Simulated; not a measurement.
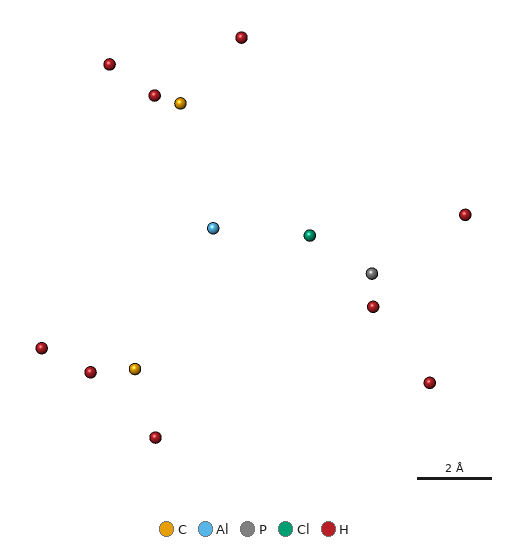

The structure (stick view, seen at a tilt). Sticks are drawn by distance; a stretched bond gets none, so the picture shows separate pieces.

**Single-point calculation, with input and output: C2H9AlClP**

- system: C2H9AlClP
- method: RKS CAM-B3LYP-d3bj/def2-SVP

Some settings of this run were made unusual or wrong on purpose. The geometry was changed on purpose from one at this level: PBE0-D4/def2-TZVP.

### Input file
```yaml
crystal:
  periodic: [false, false, false]
  atoms:
    - {symbol: C, position_ang: [-3.900989, 2.060906, -0.080032]}
    - {symbol: Al, position_ang: [0.417431, 1.272511, -0.504967]}
    - {symbol: C, position_ang: [3.339450, 1.544645, 1.984136]}
    - {symbol: P, position_ang: [0.441629, -4.019443, -1.454803]}
    - {symbol: Cl, position_ang: [1.196371, 2.188421, -5.271960]}
    - {symbol: H, position_ang: [-4.467467, 0.978772, 2.740937]}
    - {symbol: H, position_ang: [-4.082933, 4.856613, 0.745386]}
    - {symbol: H, position_ang: [-5.490669, 1.731942, -1.348776]}
    - {symbol: H, position_ang: [5.565010, 0.758065, 1.295665]}
    - {symbol: H, position_ang: [3.247517, 0.684121, 3.988521]}
    - {symbol: H, position_ang: [3.810950, 3.916583, 2.625911]}
    - {symbol: H, position_ang: [-0.535628, -6.335952, 0.576694]}
    - {symbol: H, position_ang: [2.747340, -5.571485, -2.642896]}
    - {symbol: H, position_ang: [-1.893761, -5.222264, -3.712128]}
basis:
  gaussian: {orbitals: def2-SVP, nuclear_model: gaussian}
hamiltonian: {xc: {name: CAM-B3LYP}, dispersion: d3bj}
output: {forces: true}
```

Run on 4 threads of Arm Neoverse V2, 23 GiB of memory available, shared host.

Run as:
```bash
dft run in.yaml --threads 4 --pin off --events-out ev --progress --plain --max-ram 11315MiB
```

### The program's output
```
Functional definition: CAM-B3LYP
  name "CAM-B3LYP"
  cite "Yanai, Tew & Handy, Chem. Phys. Lett. 393, 51 (2004) doi:10.1016/j.cplett.2004.06.011"
  cite "Iikura, Tsuneda, Yanai & Hirao, J. Chem. Phys. 115, 3540 (2001) doi:10.1063/1.1383587"
  cite "Becke, Phys. Rev. A 38, 3098 (1988) doi:10.1103/PhysRevA.38.3098"
  cite "Lee, Yang & Parr, Phys. Rev. B 37, 785 (1988) doi:10.1103/PhysRevB.37.785"
  cite "Vosko, Wilk & Nusair, Can. J. Phys. 58, 1200 (1980) doi:10.1139/p80-159"
  parameter alpha = 0.19
  parameter beta = 0.46
  parameter omega = 0.33/bohr
  parameter ac = 0.81
  # Exact exchange under (alpha + beta erf(omega r))/r, Becke's under what is left of 1/r.
  exchange = (1 - alpha - beta)*b88_x + beta*b88_x_sr(omega) + alpha*exact_x + beta*exact_x_lr(omega)
  correlation = (1 - ac)*vwn5_c + ac*lyp_c
1238 factors; integrals over basis functions are off by at most 4.3e-4 eV
421 factors; integrals over basis functions are off by at most 9.8e-5 eV
mean field evaluation 1: about -30540.5758 eV, gradient 5.5e1 eV
mean field evaluation 2: about -30153.0503 eV, gradient 2.0e2 eV
mean field evaluation 4: about -30225.4157 eV, gradient 1.5e2 eV
mean field evaluation 8: about -30562.5552 eV, gradient 1.1e1 eV
mean field evaluation 16: about -30563.4188 eV, gradient 6.4e-1 eV
mean field evaluation 32: about -30563.4297 eV, gradient 1.3e-1 eV
mean field evaluation 64: about -30563.4301 eV, gradient 2.1e-1 eV
mean field evaluation 96: about -30562.8004 eV, gradient 7.3e0 eV
mean field -30563.43460115 eV, -1123.1855049523 hartree, gradient 7.6e-6 eV, S^2 0.000000; 6 other end points of the search recorded, 0 dependent functions left out
the calculation of the forces begins
reference -30563.43501273 eV, -1123.1855200774 hartree; 33, 33 occupied and 94, 94 virtual orbitals, 1238 factors
Total energy: -30563.59878173 eV, -1123.1915384772 hartree
Atom 0 at    -3.900989     2.060906    -0.080032 Å, force    -2.691838     0.727698    -1.103262 eV/Å
Atom 1 at     0.417431     1.272511    -0.504967 Å, force     0.300508     0.151685    -0.001434 eV/Å
Atom 2 at     3.339450     1.544645     1.984136 Å, force     1.968976    -0.145781     2.487889 eV/Å
Atom 3 at     0.441629    -4.019443    -1.454803 Å, force     0.039935    -2.763694    -0.653442 eV/Å
Atom 4 at     1.196371     2.188421    -5.271960 Å, force    -0.075237    -0.077207     0.390566 eV/Å
Atom 5 at    -4.467467     0.978772     2.740937 Å, force     0.151353     0.163081    -0.644481 eV/Å
Atom 6 at    -4.082933     4.856613     0.745386 Å, force     0.072612    -1.552276    -0.556695 eV/Å
Atom 7 at    -5.490669     1.731942    -1.348776 Å, force     2.653671     0.634282     2.236681 eV/Å
Atom 8 at     5.565010     0.758065     1.295665 Å, force    -2.075215     0.657950     0.613507 eV/Å
Atom 9 at     3.247517     0.684121     3.988521 Å, force     0.146754     1.236578    -2.911401 eV/Å
Atom 10 at     3.810950     3.916583     2.625911 Å, force    -0.454739    -1.812120    -0.511976 eV/Å
Atom 11 at    -0.535628    -6.335952     0.576694 Å, force     0.544025     1.238882    -1.078755 eV/Å
Atom 12 at     2.747340    -5.571485    -2.642896 Å, force    -1.559650     1.030720     0.805286 eV/Å
Atom 13 at    -1.893761    -5.222264    -3.712128 Å, force     0.978844     0.510201     0.927518 eV/Å
Dipole moment:    -0.658539    -0.549445     0.692630 e Å
```

### Outcome

| quantity | value |
| --- | --- |
| outcome | converged |
| total energy | −30563.5988 eV |
| mean-field energy | −30563.4350 eV |
| dispersion energy | −0.1638 eV |
| SCF solution under orbital rotations | stable |
| largest force (length of the vector) | 3.528 eV/Å |
| dipole moment | 5.30 D |
| wall time | 10 s (CPU time 36 s) |
| peak memory | 0.53 GiB |

### Diagnosis

A setting was made wrong on purpose: apart. The run converged all the same; its numbers are those of the faulty input and shouldn't be used.
